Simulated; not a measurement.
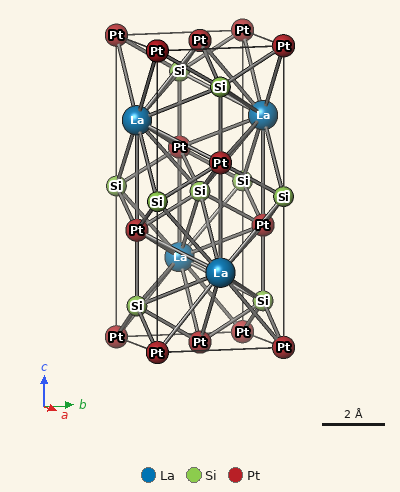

**Figure 1.** The input geometry (ball-and-stick view of the cell of the calculation, seen slightly off an axis). An atom can appear more than once, as a periodic image.

LaPt2Si2: single-point calculation

- system: LaPt2Si2 (P4/nmm, 10 atoms in the cell)
- method: DFT LDA, scalar-relativistic, plane waves, PAW, no spin polarisation

The structure derives from a Materials Project entry. Figures and captions count atoms from 1; the log counts them from 0 in places.

Output
```
Engine: dft, aarch64-unknown-linux-gnu
Pseudopotentials: kind: paw
Pseudopotential: La, paw, valence charge 11, recommended cutoff 420 eV (normal), La.paw
Pseudopotential: Si, paw, valence charge 4, recommended cutoff 420 eV (normal), Si.paw
Pseudopotential: Pt, paw, valence charge 18, recommended cutoff 420 eV (normal), Pt.paw
Functional definition: SPW92
  exchange = slater_x
  correlation = pw_c
Crystal: 10 atoms, lattice volume = 182.978 Å³
Basis set: ecut = 420 eV, 3521 PW (Γ)
Bands: 66, of which v1, the nominal top of the filled ones, is band 55 counted from 1 (54 counted from 0)
Symmetry: 16 space group operations
Space group: P4/nmm (ITA 129), of the structure as read, at distance tolerance 5.7e-5 Å
k-points: 12 of 32
Non-local potential: La, projectors of the file, l = 0: 3, l = 1: 2, l = 2: 2, l = 3: 3
Non-local potential: Si, projectors of the file, l = 0: 2, l = 1: 2, l = 2: 2
Non-local potential: Pt, projectors of the file, l = 0: 3, l = 1: 2, l = 2: 2, l = 3: 1
PAW form: soft (Blöchl's): semilocal exchange-correlation on the pseudo side does not see the compensation charge
PAW frozen core: La, regenerated for the run's functional, and the local potential with it (the file was generated under x = pbe(κ = 0.804, μ = 0.2195149727645171), c = pbe(β = 0.06672455060314922))
PAW frozen core: Si, regenerated for the run's functional, and the local potential with it (the file was generated under x = pbe(κ = 0.804, μ = 0.2195149727645171), c = pbe(β = 0.06672455060314922))
PAW frozen core: Pt, regenerated for the run's functional, and the local potential with it (the file was generated under x = pbe(κ = 0.804, μ = 0.2195149727645171), c = pbe(β = 0.06672455060314922))
PAW one-centre angular grid: La, 590 points (default); XC on 64 Gauss nodes
PAW one-centre angular grid: Si, 110 points (default); XC on 64 Gauss nodes
PAW one-centre angular grid: Pt, 590 points (default); XC on 64 Gauss nodes
Initial density: superposition of atomic densities (neutral atoms: chi_scale 0, normalization atom), corrected by the library's trained network
Initial wavefunctions: pseudopotential atomic-orbital guess
Functional: x = slater, c = lda
SCF iter   1: F=—  HF=-63578.466209 eV  |F-HF|=—  |Δ(HF+E_count)|=         —  Δρ=8.09e-3  dr2=3.59e-1  ethr=1.77e-3  ⟨swp⟩=6.0  Hψ=2960  notcnv=0
preconditioner: auto → Kerker (q_TF=auto, 2.506 Å⁻¹)  [metal: Δε(μ)=0.087 eV  Ē_g=7.936 eV  σ=0.100 eV  W_gap=0.46  n_scr=54 (ndim 8)  ℏωp=23.6 eV  f_vac=0.000  D(μ)=4.49/eV (n_scr^D=30)]
SCF iter   2: F=—  HF=-63578.435594 eV  |F-HF|=—  |Δ(HF+E_count)|=   3.06e-2  Δρ=3.70e-3  dr2=8.85e-2  ethr=3.26e-4  ⟨swp⟩=2.8  Hψ=1305  notcnv=0  defer=37
SCF iter   3: F=—  HF=-63578.427242 eV  |F-HF|=—  |Δ(HF+E_count)|=   8.35e-3  Δρ=1.38e-3  dr2=2.73e-2  ethr=8.04e-5  ⟨swp⟩=2.1  Hψ=1327  notcnv=0  defer=37
SCF iter   4: F=—  HF=-63578.424070 eV  |F-HF|=—  |Δ(HF+E_count)|=   3.17e-3  Δρ=5.63e-4  dr2=1.30e-3  ethr=2.48e-5  ⟨swp⟩=2.0  Hψ=1101  notcnv=0  defer=37
SCF iter   5: F=—  HF=-63578.423888 eV  |F-HF|=—  |Δ(HF+E_count)|=   1.83e-4  Δρ=1.21e-4  dr2=6.86e-5  ethr=1.18e-6  ⟨swp⟩=2.1  Hψ=1277  notcnv=0  defer=37
SCF iter   6: F=—  HF=-63578.423869 eV  |F-HF|=—  |Δ(HF+E_count)|=   1.87e-5  Δρ=3.69e-5  dr2=3.75e-6  ethr=6.24e-8  ⟨swp⟩=2.4  Hψ=1392  notcnv=0  defer=37
SCF iter   7: F=—  HF=-63578.423869 eV  |F-HF|=—  |Δ(HF+E_count)|=   7.25e-7  Δρ=1.45e-5  dr2=5.81e-7  ethr=3.41e-9  ⟨swp⟩=2.0  Hψ=1212  notcnv=0  defer=37
SCF iter   8: F=—  HF=-63578.423868 eV  |F-HF|=—  |Δ(HF+E_count)|=   9.94e-8  Δρ=5.35e-6  dr2=1.00e-7  ethr=9.09e-11  ⟨swp⟩=11.6  Hψ=4086  notcnv=0
SCF iter   9: F=-63578.423868 eV  HF=-63578.423868 eV  |F-HF|=1.22e-9  |Δ(HF+E_count)|=   1.29e-8  Δρ=9.82e-7  dr2=2.94e-9  ethr=9.09e-11  ⟨swp⟩=4.0  Hψ=2713  notcnv=0
SCF 1 converged in 9 iterations: F = -63578.423868 eV  dr2 = 2.94e-9
  greatest PAW one-centre occupation: 1.000 electrons in one spin orbital (limit 2), on the Pt atom at site 9 (counted from 0), in its partial waves of l = 0
```

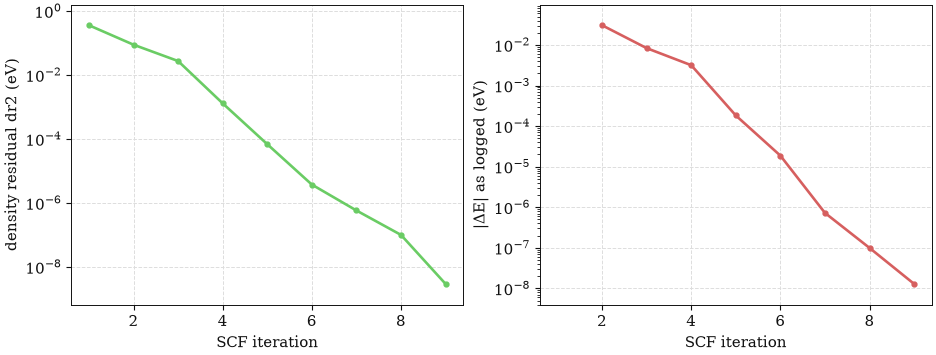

**Figure 2.** Convergence of the self-consistent field: density residual dr2 and size of the energy change against the SCF iteration. The residual falls at every step.

```
SCF converged after 9 iterations
Free energy (F): -63578.423868 eV
Harris-Foulkes:  -63578.423868 eV  (|F-HF|=1.22e-9)
Internal energy: -63578.396894 eV  (E = F + TS)
E sigma→0 (E₀):  -63578.410381 eV
Entropy (-TS):   -0.026974 eV (-2.697 meV/atom)
Fermi energy:    15.152764 eV
--- Per-component energies (eV) ---
  E_band       = -987.414177
  E_kinetic    = 3112.071517
  E_local      = -10003.486460  (includes V_loc(G=0)·N_el)
  E_nonlocal   = 1122.100381
  E_hartree    = 3907.958243
  E_xc         = -1547.376040
  E_vxc        = -1707.330495  (∫ρ·V_xc dr)
  E_paw        = -49142.114736  (= ΣΔE_a)
  E_vpaw       = -1326.686826  (= ΣTr[D̂ρ^β])
  E_aug_tail   = 0.000699  (compensation charges beyond the density's cutoff)
  E_ewald      = -11030.388731
  E_core_change = 2.838233  (= ΣΔE_core)
  E_smearing   = -0.026974  (= −TS)
  E_closure    = 0.000000  (closes the sum)
  Σ components = -63578.423868   (vs F -63578.423868, Δ=0.00e0)
--- Forces (eV/Å), atoms counted from 1 ---
  atom   1  La     0.00000000     0.00000000     0.15681537
  atom   2  La     0.00000000     0.00000000    -0.15681537
  atom   3  Si     0.00000000     0.00000000     0.00000000
  atom   4  Si     0.00000000     0.00000000    -0.00000000
  atom   5  Si     0.00000000     0.00000000    -0.52085465
  atom   6  Si     0.00000000     0.00000000     0.52085465
  atom   7  Pt     0.00000000     0.00000000     0.00000000
  atom   8  Pt     0.00000000     0.00000000    -0.00000000
  atom   9  Pt     0.00000000     0.00000000    -0.13936198
  atom  10  Pt     0.00000000     0.00000000     0.13936198
  max |Σ_I F_I| component: 1.11e-16 eV/Å
--- Stress (GPa, compression-positive) ---
       -6.785411       0.000000       0.000000
        0.000000      -6.785411       0.000000
        0.000000       0.000000      -5.394126
  P = ⅓ Tr σ = -6.3216 GPa (-63.216 kbar)
--- Band table (eV; the first three rows and the last of 12) ---
  k-point 0: bands = ["-83.8881", "-83.8827", "-83.8793", "-83.8793", "-38.0904", "-38.0904", "-38.0094", "-38.0094", "-38.0082", "-38.0049", "-38.0034", "-38.0034", "-38.0010", "-38.0010", "-37.9488", "-37.9327", "-17.0182", "-17.0152", "-1.0954", "-0.9170", "-0.6522", "-0.6522", "-0.6491", "-0.6491", "4.0822", "5.2224", "6.1623", "7.7379", "8.9655", "9.2693", "9.5138", "9.5138", "9.7273", "9.8693", "9.8693", "9.9115", "9.9337", "10.9769", "11.3835", "11.3877", "11.3877", "11.5360", "11.5360", "11.5760", "11.6446", "12.6200", "12.7128", "13.0593", "13.7981", "13.7981", "13.8905", "14.4174", "14.4174", "15.5915", "15.8375", "16.0551", "16.7185", "16.7185", "17.0870", "17.0870", "17.2262", "17.2750", "17.3404", "17.4726", "17.5333", "17.5488"]
  k-point 1: bands = ["-83.8881", "-83.8827", "-83.8793", "-83.8793", "-38.0905", "-38.0905", "-38.0094", "-38.0094", "-38.0082", "-38.0049", "-38.0034", "-38.0034", "-38.0010", "-38.0010", "-37.9488", "-37.9327", "-17.0168", "-17.0166", "-1.0262", "-0.9938", "-0.6549", "-0.6549", "-0.6464", "-0.6464", "4.4544", "4.6883", "6.3093", "7.7432", "8.8152", "9.4196", "9.4196", "9.6725", "9.7096", "9.7281", "9.8894", "10.0258", "10.0258", "10.9718", "11.1672", "11.1672", "11.6498", "11.6578", "11.6597", "11.7528", "11.7528", "11.7544", "12.6195", "13.7091", "13.7091", "13.8905", "14.2788", "14.2788", "14.6780", "15.4610", "15.6279", "15.9701", "15.9894", "17.0696", "17.1408", "17.1408", "17.1716", "17.2291", "17.2291", "17.2937", "17.2937", "17.5282"]
  k-point 2: bands = ["-83.8873", "-83.8835", "-83.8793", "-83.8793", "-38.0791", "-38.0786", "-38.0219", "-38.0214", "-38.0079", "-38.0059", "-38.0031", "-38.0030", "-38.0016", "-38.0013", "-37.9464", "-37.9350", "-17.0101", "-17.0080", "-1.0236", "-0.8989", "-0.8432", "-0.8333", "-0.6416", "-0.6395", "4.6835", "5.4837", "6.3620", "7.2270", "9.3714", "9.4203", "9.6022", "9.7611", "9.9001", "9.9657", "9.9885", "10.2237", "10.2710", "10.6608", "11.0223", "11.0841", "11.1820", "11.4918", "11.6131", "11.6667", "11.7800", "12.0883", "12.1107", "12.4010", "12.5520", "13.0872", "14.1825", "14.2546", "14.5349", "15.3789", "15.9110", "15.9417", "16.4011", "16.8972", "17.0692", "17.1012", "17.2588", "17.2746", "17.3257", "17.4779", "17.5268", "17.5694"]
  k-point 11: bands = ["-83.8854", "-83.8854", "-83.8793", "-83.8793", "-38.0996", "-38.0996", "-38.0063", "-38.0063", "-38.0048", "-38.0048", "-38.0021", "-38.0021", "-38.0015", "-38.0015", "-37.9405", "-37.9405", "-16.9886", "-16.9886", "-0.9146", "-0.9146", "-0.9064", "-0.9064", "-0.8684", "-0.8684", "6.4116", "6.4116", "6.7420", "6.7420", "8.4773", "8.4773", "8.7157", "8.7157", "10.8700", "10.8700", "10.9625", "10.9625", "11.1192", "11.1192", "11.1363", "11.1363", "11.2774", "11.2774", "11.7041", "11.7041", "11.8263", "11.8263", "12.2239", "12.2239", "12.4184", "12.4184", "13.4371", "13.4371", "13.5386", "13.5386", "13.9675", "13.9675", "14.4117", "14.4117", "17.4077", "17.4077", "17.4984", "17.4984", "17.5028", "17.5028", "17.6303", "17.6303"]
```

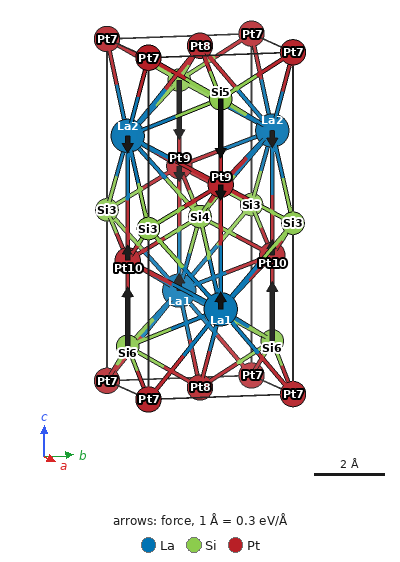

**Figure 3.** Forces on the atoms as black arrows (ball-and-stick view of the cell of the calculation, seen slightly off an axis; atoms are numbered from 1 in the order of the input). The largest act on Si5, Si6 (0.52 eV/Å); La1, La2 (0.16 eV/Å). The geometry is not a stationary point of this energy.

This output came from the following input.

Input
```yaml
crystal:
  lattice:
    - [4.30594118, 0.0, 0.0]
    - [0.0, 4.30594118, 0.0]
    - [0.0, 0.0, 9.86875227]
  atoms:
    - { symbol: La, position: [0.0, 0.5, 0.25605394] }
    - { symbol: La, position: [0.5, 0.0, 0.74394606] }
    - { symbol: Si, position: [0.0, 0.0, 0.5] }
    - { symbol: Si, position: [0.5, 0.5, 0.5] }
    - { symbol: Si, position: [0.0, 0.5, 0.8718446] }
    - { symbol: Si, position: [0.5, 0.0, 0.1281554] }
    - { symbol: Pt, position: [0.0, 0.0, 0.0] }
    - { symbol: Pt, position: [0.5, 0.5, 0.0] }
    - { symbol: Pt, position: [0.0, 0.5, 0.62045636] }
    - { symbol: Pt, position: [0.5, 0.0, 0.37954364] }
basis:
  ecutwfc: 420
kpoints:
  mp_grid: { grid: [4, 4, 2] }
hamiltonian:
  xc: lda
scf:
  occupations: { method: gaussian, width: 0.1 }
output:
  forces: true
  stress: true
  eigenvalues: true
```

Launched with:
```bash
dft run input.yaml --threads 4 --pin off --max-ram 10240MiB --backend cpu --events-out ev --progress --plain --runs-dir out
```

Key numbers

```tsv
quantity	value
outcome	converged
space group (tolerance 0.01 Å)	P4/nmm (129)
electrons treated	110
free energy	−63578.4239 eV
Fermi energy	15.153 eV
gap on the k-point mesh	none (metallic)
pressure	−6.32 GPa
largest force (length of the vector)	0.521 eV/Å
hardware	4 threads of Arm Neoverse N1, 98 GiB of memory available, shared host
wall time	5.5 s (CPU time 20 s)
peak memory	0.63 GiB
```

Spin–orbit coupling is left out, which matters for Pt. The cell is under a tension of 6.3 GPa at this level, so it is not at its equilibrium volume.
